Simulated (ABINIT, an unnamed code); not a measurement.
# How the form of the self-energy moves the gap of InSe (R3m)

Aim: compare treatments of exchange, screening and correlation for the gap of InSe (R3m).

Program: ABINIT 10.8.3. Level of theory: LDA and many-body steps on it, plane waves. Results are calculated unless marked as measured.

### 1. The structure

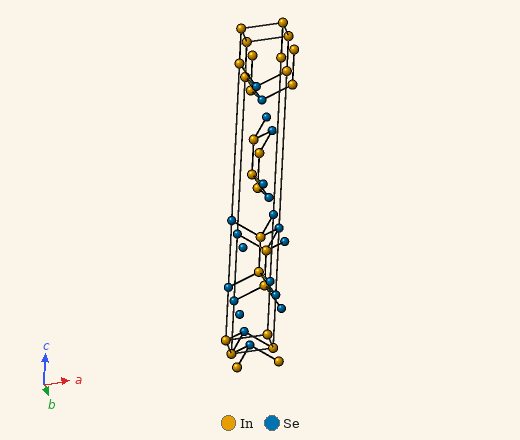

The cell as given, from a free direction (indium orange, selenium blue). 1×2×1 cells are drawn. This picture shows the conventional cell, with its axes. Bonds to atoms that aren't drawn are left out. Some periodic images of atoms are drawn too.

The cell and positions come from the Crystallography Open Database and are kept as given unless a step says otherwise.

### 2. Empty states on the mesh, 4×4×4 mesh, 336 bands

This step: ABINIT 10.8.3; DFT, LDA, plane waves, norm-conserving pseudopotentials.

The sums over transitions need many empty states on a uniform mesh; this step solves for them.

The input, run.abi:

```
acell 3*1.0 Angstrom
rprim 
  2.000000000018 1.154700538390 8.316666666700
  -2.000000000018 1.154700538390 8.316666666700
  -0.000000000000 -2.309401076779 8.316666666700
ntypat 2
znucl 49 34
natom 4
typat 1 1 2 2
xred 
  0.000000000000 0.000000000000 0.000000000000
  0.112200000000 0.112200000000 0.112200000000
  0.615500000000 0.615500000000 0.615500000000
  0.830000000000 0.830000000000 0.830000000000
pp_dirpath "pseudos"
pseudos "In.upf, Se.upf"
ecut 48
ngkpt 4 4 4
nshiftk 1
shiftk 0 0 0
kptopt 1
chksymbreak 0
iscf -2
irdden 1
istwfk *1
nband 336
nbdbuf 30
tolwfr 1e-09
nstep 60
prtvol 0
indata_prefix "in"
outdata_prefix "out"
tmpdata_prefix "tmp"
```

Run with:

```sh
$ OMP_NUM_THREADS=1 mpirun -n 13 abinit run.abi > log
```

Numbers of over 12 decimals in the logs are rounded to 6 here.

The program printed:

```text
.Version 10.8.3 of ABINIT. v10.8.2 released Aug 2026.

 Symmetries : space group R3 m (#160); Bravais hR (rhombohedral)
[... echo of the input left out ...]
== DATASET  1 ==================================================================
-   mpi_nproc: 13, omp_nthreads: 1 (-1 if OMP is not activated)

--- !DatasetInfo
iteration_state: {dtset: 1, }
dimensions: {natom: 4, nkpt: 13, mband: 336, nsppol: 1, nspinor: 1, nspden: 1, mpw: 12415, }
cutoff_energies: {ecut:  48.0, pawecutdg:  -1.0, }
[...]
3.65249    3.65249    3.68423    3.68424    3.69246    3.70208    3.70208    3.74152
   3.74600    3.76944    3.76964    3.80380    3.80743    3.81109    3.81458    3.82921
 prteigrs : prtvol=0 or 1, do not print more k-points.

== END DATASET(S) ==============================================================
================================================================================

 -outvars: echo values of variables after computation  --------
            nband         336
             nkpt          13
          spgroup         160
 [... the other variables as echoed above ...]

 Calculation completed.
```

It took 6.5 min on 13 MPI ranks of Arm Neoverse V1, shared host; peak memory 3.3 GiB; 84 min of CPU time.

Numbers from this step:

* gap: 0.1810 eV
* k of the valence top: 0.5, 0.5, 0.5
* k of the conduction bottom: 0.5, 0.5, 0.5
* least direct gap: 0.1810 eV
* k points computed: 13
* lowest point of the top converged band, above the valence top: 90.8400 eV

On this mesh the gap is 0.181 eV.

The density comes from a self-consistent run that is not shown.

### 3. Screening, 4×4×4 mesh, 151 bands, screening to 114.3 eV

The RPA dielectric matrix is built and inverted for each q.

This step: RPA screening on LDA, plane waves, norm-conserving pseudopotentials.

run.abi: that of step 2 with these lines changed.

```diff
@@ -22,10 +22,11 @@
 chksymbreak 0
-iscf -2
-irdden 1
 istwfk *1
-nband 336
-nbdbuf 30
-tolwfr 1e-09
-nstep 60
-prtvol 0
+occopt 1
+irdwfk 1
+optdriver 3
+nband 151
+ecuteps 4.2
+inclvkb 2
+awtr 1
+symchi 1
 indata_prefix "in"
@@ -33 +34,2 @@
 tmpdata_prefix "tmp"
+gwmem 10
```

Run with:

```sh
$ OMP_NUM_THREADS=1 mpirun -n 16 abinit run.abi > log
```

The program printed:

```text
.Version 10.8.3 of ABINIT. v10.8.2 released Aug 2026.

 Symmetries : space group R3 m (#160); Bravais hR (rhombohedral)
[... echo of the input left out ...]
== DATASET  1 ==================================================================
-   mpi_nproc: 16, omp_nthreads: 1 (-1 if OMP is not activated)

--- !DatasetInfo
iteration_state: {dtset: 1, }
dimensions: {natom: 4, nkpt: 13, mband: 151, nsppol: 1, nspinor: 1, nspden: 1, mpw: 12415, }
cutoff_energies: {ecut:  48.0, pawecutdg:  -1.0, }
electrons: {nelect:   9.00000000E+01, charge:   0.00000000E+00, occopt:   1.00000000E+00, tsmear:   1.00000000E-02, }

 SCREENING: Calculation of the susceptibility and dielectric matrices

 Based on a program developped by R.W. Godby, V. Olevano, G. Onida, and L. Reining.
 Incorporated in ABINIT by V. Olevano, G.-M. Rignanese, and M. Torrent.
.Using double precision arithmetic ; gwpc =  8

[... cell and pseudopotentials left out ...]
--------------------------------------------------------------------------------

 ==== K-mesh for the wavefunctions ====
 Number of points in the irreducible wedge :    13
[... list of points left out ...]
 Together with  6 symmetry operations and time-reversal symmetry
 yields    64 points in the full Brillouin Zone.

 ==== Q-mesh for the screening function ====
 Number of points in the irreducible wedge :    13
[... list of points left out ...]
 Together with  6 symmetry operations and time-reversal symmetry
 yields    64 points in the full Brillouin Zone.

 setmesh: FFT mesh size selected  =    72x   72x   72
          total number of points  =       373248

 vcoul_init : cutoff-mode = AUXILIARY_FUNCTION
 q-points for optical limit:   1
     1)      0.000010    0.000020    0.000030

- screening: taking advantage of time-reversal symmetry
- Maximum band index for partially occupied states nbvw = 45
- Remaining bands to be divided among processors   nbcw = 106
- Number of bands treated by each node ~6

 Number of electrons calculated from density =   90.0000; Expected =   90.0000
 average of density, n =  0.115730
 r_s =    1.2730
 omega_plasma =   32.8155 [eV]

 calculating chi0 at frequencies [eV] :
  1    0.000000E+00    0.000000E+00
  2    0.000000E+00    3.281547E+01

--------------------------------------------------------------------------------
  q-point number  1        q = ( 0.000000, 0.000000, 0.000000) [r.l.u.]
--------------------------------------------------------------------------------
[... chi0 elements left out ...]
 For q-point:  0.000010 0.000020 0.000030
  dielectric constant = 105.6128
  dielectric constant without local fields = 116.3816

  Average fulfillment of the sum rule on Im[epsilon] for q-point    1 :     35.54  [%]
[... wings left out ...]
  q-point number  2        q = ( 0.250000, 0.000000, 0.000000) [r.l.u.]
--------------------------------------------------------------------------------
[... chi0 elements left out ...]
  Average fulfillment of the sum rule on Im[epsilon] for q-point    2 :     38.46  [%]

 [... 11 further q-points ...]
```

The job ended after 27 min (16 MPI ranks; peak memory 6.9 GiB; 7.2 h of CPU time).

Numbers from this step:

```yaml
eps_infinity_with_local_fields_on_this_mesh_along_the_program_s_q_direction: 105.6
the_same_without_local_fields: 116.4
plasma_frequency: 32.82 eV
plane_waves_in_the_screening_matrix: 321
```

Local fields lower ε∞ by 9 %. The value itself is an artefact of the mesh, where one narrow direct gap carries too much weight.

### 4. G0W0, Godby-Needs plasmon pole

The self-energy is evaluated for the states that the input lists, and the levels follow from it, in one-shot runs by the linearised quasiparticle equation.

This step: G0W0 on LDA, plane waves, norm-conserving pseudopotentials.

run.abi: that of step 3 with these lines changed.

```diff
@@ -25,8 +25,17 @@
 irdwfk 1
-optdriver 3
+optdriver 4
 nband 151
+gwcalctyp 0
+ecutsigx 48
+symsigma 1
+nkptgw 2
+kptgw 
+  0.5000000000 0.5000000000 0.5000000000
+  0.0000000000 0.0000000000 0.0000000000
+bdgw 
+  43 47
+  44 47
 ecuteps 4.2
-inclvkb 2
-awtr 1
-symchi 1
+irdscr 1
+ppmodel 1
 indata_prefix "in"
@@ -34,2 +43,2 @@
 tmpdata_prefix "tmp"
-gwmem 10
+gwmem 00
```

The program printed:

```text
.Version 10.8.3 of ABINIT. v10.8.2 released Aug 2026.

 Symmetries : space group R3 m (#160); Bravais hR (rhombohedral)
[... echo of the input left out ...]
== DATASET  1 ==================================================================
-   mpi_nproc: 16, omp_nthreads: 1 (-1 if OMP is not activated)

--- !DatasetInfo
iteration_state: {dtset: 1, }
dimensions: {natom: 4, nkpt: 13, mband: 151, nsppol: 1, nspinor: 1, nspden: 1, mpw: 12415, }
cutoff_energies: {ecut:  48.0, pawecutdg:  -1.0, }
electrons: {nelect:   9.00000000E+01, charge:   0.00000000E+00, occopt:   1.00000000E+00, tsmear:   1.00000000E-02, }

 SIGMA: Calculation of the GW corrections

 Based on a program developped by R.W. Godby, V. Olevano, G. Onida, and L. Reining.
 Incorporated in ABINIT by V. Olevano, G.-M. Rignanese, and M. Torrent.
.Using double precision arithmetic ; gwpc =  8

[... cell and pseudopotentials left out ...]
--------------------------------------------------------------------------------

 ==== K-mesh for the wavefunctions ====
 Number of points in the irreducible wedge :    13
[... list of points left out ...]
 Together with  6 symmetry operations and time-reversal symmetry
 yields    64 points in the full Brillouin Zone.

 ==== Q-mesh for screening function ====
 Number of points in the irreducible wedge :    13
[... list of points left out ...]
 Together with  6 symmetry operations and time-reversal symmetry
 yields    64 points in the full Brillouin Zone.

 vcoul_init : cutoff-mode = AUXILIARY_FUNCTION
 q-points for optical limit:   1
     1)      0.000010    0.000020    0.000030
 setmesh: FFT mesh size selected  =   108x  108x  108
          total number of points  =      1259712

 Number of electrons calculated from density =   90.0000; Expected =   90.0000
 average of density, n =  0.115730
 r_s =    1.2730
 omega_plasma =   32.8155 [eV]

 === KS Band Gaps ===
  >>>> For spin  1
   Minimum direct gap =   0.1809 [eV], located at k-point      :   0.5000  0.5000  0.5000
   Fundamental gap    =   0.1809 [eV], Top of valence bands at :   0.5000  0.5000  0.5000
                                       Bottom of conduction at :   0.5000  0.5000  0.5000
 SIGMA fundamental parameters:
 PLASMON POLE MODEL  1
 number of plane-waves for SigmaX                12415
 number of plane-waves for SigmaC and W            321
 number of plane-waves for wavefunctions         12415
 number of bands                                   151
 number of independent spin polarizations            1
 number of spinorial components                      1
 number of k-points in IBZ                          13
 number of q-points in IBZ                          13
 number of symmetry operations                       6
 number of k-points in BZ                           64
 number of q-points in BZ                           64
 number of frequencies for dSigma/dE                 9
 frequency step for dSigma/dE [eV]                0.25
 number of omega for Sigma on real axis              0
 max omega for Sigma on real axis  [eV]           0.00
 zcut for avoiding poles [eV]                     0.10

 EPSILON^-1 parameters (SCR file):
 dimension of the eps^-1 matrix on file            321
 dimension of the eps^-1 matrix used               321
 number of plane-waves for wavefunctions         12415
 number of bands                                   151
 number of q-points in IBZ                          13
 number of frequencies                               2
 number of real frequencies                          1
 number of imag frequencies                          1

 matrix elements of self-energy operator (all in [eV])

 Perturbative Calculation

--- !SelfEnergy_ee
iteration_state: {dtset: 1, }
kpoint     : [   0.500,    0.500,    0.500, ]
spin       : 1
KS_gap     :    0.181
QP_gap     :    0.790
Delta_QP_KS:    0.609
data: !SigmaeeData |
     Band     E0 <VxcDFT>   SigX SigC(E0)      Z dSigC/dE  Sig(E)    E-E0       E
       43   3.565 -15.212 -17.429   2.233   0.782  -0.279 -15.199   0.013   3.578
       44   3.565 -15.212 -17.429   2.233   0.782  -0.279 -15.199   0.013   3.578
       45   4.702 -14.182 -15.128   1.045   0.789  -0.268 -14.105   0.077   4.780
       46   4.883 -13.370  -9.878  -2.634   0.801  -0.248 -12.683   0.687   5.570
       47   6.699 -12.181  -7.566  -3.755   0.803  -0.246 -11.490   0.691   7.390

--- !SelfEnergy_ee
iteration_state: {dtset: 1, }
kpoint     : [   0.000,    0.000,    0.000, ]
spin       : 1
KS_gap     :    2.851
QP_gap     :    3.653
Delta_QP_KS:    0.802
data: !SigmaeeData |
     Band     E0 <VxcDFT>   SigX SigC(E0)      Z dSigC/dE  Sig(E)    E-E0       E
       44   3.486 -15.060 -17.303   2.240   0.782  -0.280 -15.062  -0.002   3.484
       45   3.486 -15.060 -17.303   2.240   0.782  -0.280 -15.062  -0.002   3.484
       46   6.337 -14.108  -9.858  -3.239   0.792  -0.263 -13.308   0.800   7.137
       47   6.605 -12.170  -7.734  -3.635   0.805  -0.242 -11.525   0.645   7.250

== END DATASET(S) ==============================================================
================================================================================

 -outvars: echo values of variables after computation  --------
           etotal      0.0000000000E+00
            nband         151
             nkpt          13
          spgroup         160
 [... the other variables as echoed above ...]

 Calculation completed.
```

Wall time 40 s (16 MPI ranks); peak memory 11 GiB; 11 min of CPU time.

Numbers from this step:

* G0W0 gap on the points computed: 0.79 eV
* starting gap on the mesh: 0.1810 eV
* k of the valence top: 0.5, 0.5, 0.5
* k of the conduction bottom: 0.5, 0.5, 0.5
* Z at the valence top: 0.789
* Z at the conduction bottom: 0.801
* least direct G0W0 gap on the computed points: 0.79 eV

The gap on the mesh goes from 0.18 eV to 0.79 eV, a correction of +0.61 eV.

### 5. G0W0, Hybertsen-Louie plasmon pole

run.abi: that of step 4 with these lines changed.

```diff
@@ -39,3 +39,3 @@
 irdscr 1
-ppmodel 1
+ppmodel 2
 indata_prefix "in"
```

The program printed:

```text
.Version 10.8.3 of ABINIT. v10.8.2 released Aug 2026.

 Symmetries : space group R3 m (#160); Bravais hR (rhombohedral)
[... echo of the input left out ...]
== DATASET  1 ==================================================================
-   mpi_nproc: 16, omp_nthreads: 1 (-1 if OMP is not activated)

--- !DatasetInfo
iteration_state: {dtset: 1, }
dimensions: {natom: 4, nkpt: 13, mband: 151, nsppol: 1, nspinor: 1, nspden: 1, mpw: 12415, }
cutoff_energies: {ecut:  48.0, pawecutdg:  -1.0, }
electrons: {nelect:   9.00000000E+01, charge:   0.00000000E+00, occopt:   1.00000000E+00, tsmear:   1.00000000E-02, }

 SIGMA: Calculation of the GW corrections

 Based on a program developped by R.W. Godby, V. Olevano, G. Onida, and L. Reining.
 Incorporated in ABINIT by V. Olevano, G.-M. Rignanese, and M. Torrent.
.Using double precision arithmetic ; gwpc =  8

[... cell and pseudopotentials left out ...]
--------------------------------------------------------------------------------

 ==== K-mesh for the wavefunctions ====
 Number of points in the irreducible wedge :    13
[... list of points left out ...]
 Together with  6 symmetry operations and time-reversal symmetry
 yields    64 points in the full Brillouin Zone.

 ==== Q-mesh for screening function ====
 Number of points in the irreducible wedge :    13
[... list of points left out ...]
 Together with  6 symmetry operations and time-reversal symmetry
 yields    64 points in the full Brillouin Zone.

 vcoul_init : cutoff-mode = AUXILIARY_FUNCTION
 q-points for optical limit:   1
     1)      0.000010    0.000020    0.000030
 setmesh: FFT mesh size selected  =   108x  108x  108
          total number of points  =      1259712

 Number of electrons calculated from density =   90.0000; Expected =   90.0000
[...]
number of omega for Sigma on real axis              0
 max omega for Sigma on real axis  [eV]           0.00
 zcut for avoiding poles [eV]                     0.10

 EPSILON^-1 parameters (SCR file):
 dimension of the eps^-1 matrix on file            321
 dimension of the eps^-1 matrix used               321
 number of plane-waves for wavefunctions         12415
 number of bands                                   151
 number of q-points in IBZ                          13
 number of frequencies                               2
 number of real frequencies                          1
 number of imag frequencies                          1

 matrix elements of self-energy operator (all in [eV])

 Perturbative Calculation

--- !SelfEnergy_ee
iteration_state: {dtset: 1, }
kpoint     : [   0.500,    0.500,    0.500, ]
spin       : 1
KS_gap     :    0.181
QP_gap     :    0.760
Delta_QP_KS:    0.580
data: !SigmaeeData |
     Band     E0 <VxcDFT>   SigX SigC(E0)      Z dSigC/dE  Sig(E)    E-E0       E
       43   3.565 -15.212 -17.429   1.825   0.866  -0.155 -15.551  -0.339   3.227
       44   3.565 -15.212 -17.429   1.825   0.866  -0.155 -15.551  -0.339   3.227
       45   4.702 -14.182 -15.128   0.676   0.870  -0.149 -14.417  -0.235   4.467
[...]
--- !SelfEnergy_ee
iteration_state: {dtset: 1, }
kpoint     : [   0.000,    0.000,    0.000, ]
spin       : 1
KS_gap     :    2.851
QP_gap     :    3.760
Delta_QP_KS:    0.909
data: !SigmaeeData |
     Band     E0 <VxcDFT>   SigX SigC(E0)      Z dSigC/dE  Sig(E)    E-E0       E
[...]
46   6.337 -14.108  -9.858  -3.621   0.871  -0.148 -13.560   0.549   6.886
       47   6.605 -12.170  -7.734  -4.032   0.877  -0.141 -11.816   0.354   6.959

== END DATASET(S) ==============================================================
================================================================================

 -outvars: echo values of variables after computation  --------
           etotal      0.0000000000E+00
            nband         151
             nkpt          13
          spgroup         160
 [... the other variables as echoed above ...]

 Calculation completed.
```

It took 41 s on 16 MPI ranks; peak memory 11 GiB.

This step gave:

* G0W0 gap on the points computed: 0.7610 eV
* starting gap on the mesh: 0.1810 eV
* k of the valence top: 0.5, 0.5, 0.5
* k of the conduction bottom: 0.5, 0.5, 0.5
* Z at the valence top: 0.87
* Z at the conduction bottom: 0.875
* least direct G0W0 gap on the computed points: 0.7610 eV

Against G0W0 in ABINIT (4×4×4 mesh, 151 bands, screening to 114.3 eV, Godby-Needs plasmon pole), the gap moves by −0.029 eV.

(Continued in part 2 of 2.)

[Paths, hosts, dates, memory and timing lines, banners, echoed tables and standing remarks are left out of the program output.]

[Logs are printed without paths, hosts, clocks, repeated set-up lines and the standing remarks that a program may print on its own settings, such as how far it seeks lower states.]

[Runs of the session that timed out or met a known fault of the program may be left out.]

[Hosts, paths, dates, database ids (printed as entryN), source tags and the programs' standing remarks are cut or masked in the printed files.]

[G0W0 gaps are taken among the corrected bands and points alone; a level outside them can change the order at an edge.]

[Where the unnamed code stands beside ABINIT at settings called matched, ABINIT's density can come from a denser mesh and the files from another edition; pairs whose starting gaps differed by over 0.03 eV were left out, so agreement reads better than it is.]
